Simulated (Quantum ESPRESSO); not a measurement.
Consider B2W (P6/mmm).

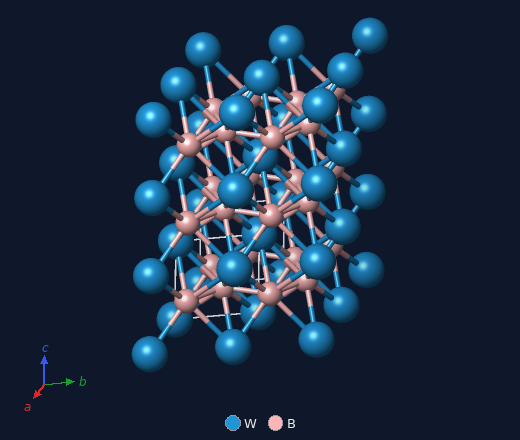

The structure (tungsten blue, boron pink). 2×2×3 cells are drawn. Some periodic images of atoms are drawn too.

```
W B
1.0
     3.02000    0.00000    0.00000
    -1.51000    2.61540    0.00000
     0.00000    0.00000    3.05000
W B
1 2
Direct
  0.00000 0.00000 0.00000
  0.66667 0.33333 0.50000
  0.33333 0.66667 0.50000
```

Absorber: atom 2, with 3 B at 1.74 Å (trigonal planar, site symmetry -6m2). Method: Quantum ESPRESSO XSpectra, PBE, excited-electron core hole (neutral cell), 18-atom cell with 5.2 Å between holes, 7×7×5 k points, dipole transitions, Lorentzian half width 0.3 eV up to 4 eV, rising linearly to 2.5 eV at 25 eV, without spin-orbit coupling.

Q: Predict the near-edge structure at the B K edge.

Main maxima up to 24 eV above the zero (height): 1.3 eV (1.04), 3.3 eV (1.15), 4.7 eV (1.33) and 8.3 eV (1.56). A K edge sees empty p states on the absorber. The total-energy difference is 194.66 eV. One term is added: -5.59 eV, since the hole is spin-paired here and a spin-polarised one costs that much less in the free atom (computed apart). The photon energy is then 189.07 eV. The functional leaves an error of a few eV in such absolute values.

The B K spectrum (energy from the energy zero of the input (xe0, at the border of filled and empty states); intensity scaled to a mean of 1 over the first 20 eV; the points at xe0, where the cut of filled states can leave a spike, are interpolated; polarised curves are means over the symmetry-equivalent atoms):

```csv
E (eV),isotropic,ε ⊥ c,ε ∥ c
-2.0,0.05,0.04,0.05
-0.5,0.16,0.15,0.17
1.0,0.95,0.92,1.00
2.5,1.06,0.92,1.32
4.0,1.07,0.68,1.86
5.5,1.30,1.07,1.75
7.0,1.32,1.40,1.17
8.5,1.55,1.87,0.89
10.0,1.29,1.57,0.74
11.5,1.06,1.25,0.69
13.0,0.97,1.07,0.75
14.5,0.89,0.94,0.78
16.0,0.75,0.79,0.66
17.5,0.53,0.56,0.48
19.0,0.43,0.43,0.41
20.5,0.42,0.41,0.44
22.0,0.49,0.45,0.56
23.5,0.56,0.52,0.66
25.0,0.62,0.59,0.69
26.5,0.64,0.62,0.67
28.0,0.60,0.59,0.62
29.5,0.54,0.53,0.57
31.0,0.50,0.48,0.56
```

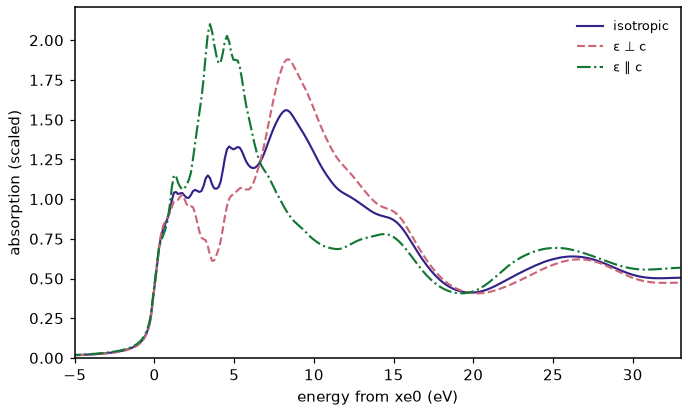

The B K edge.

The holes are only 5.2 Å apart, so the shape is probably not converged with cell size; no larger cell was run here. Lifetime broadening is put in by hand, and intensities beyond about 20 eV depend on it and on the partial waves; weight that the partial waves miss at high energy is lost. The structure is a published determination, not relaxed.

What the underlying runs cost (PBE, B2W, cutoff 56 Ry), on shared hosts:

| program | run | atoms | k-mesh | core hole | hardware | wall time |
| --- | --- | --- | --- | --- | --- | --- |
| Quantum ESPRESSO's pw.x | SCF | 3 | 10×10×9 | – | 4 MPI ranks of Arm Neoverse V2 | 5 s |
| Quantum ESPRESSO's pw.x | SCF | 18 | 6×6×4 | XCH | 4 MPI ranks of Arm Neoverse V2 | 90 s |
| Quantum ESPRESSO's xspectra.x | a stored spectrum broadened anew | 18 | 7×7×5 | XCH | 1 thread of Arm Neoverse V2 | 6.9 s |

Each time is that of one step. Some steps read the files of earlier runs, which need not all be listed here.

[Banner, clock and machine lines of the logs are left out without a mark of their own.]

[Logs are printed without paths, hosts, clocks, repeated set-up lines and the standing remarks that a program may print on its own settings, such as how far it seeks lower states.]

[Hosts, paths, dates, database ids (printed as entryN), source tags and the programs' standing remarks are cut or masked in the printed files.]

[Lists of maxima count a maximum above −3 eV only where it reaches 4 % of the highest in the window and stands out from its surroundings by 2 % of it (1.5 % where it reaches 55 %); shoulders and weaker maxima are passed over, and of the rest the first, up to two pre-edge ones and the few strongest are named.]

[This study's Quantum ESPRESSO runs used version 7.5.]
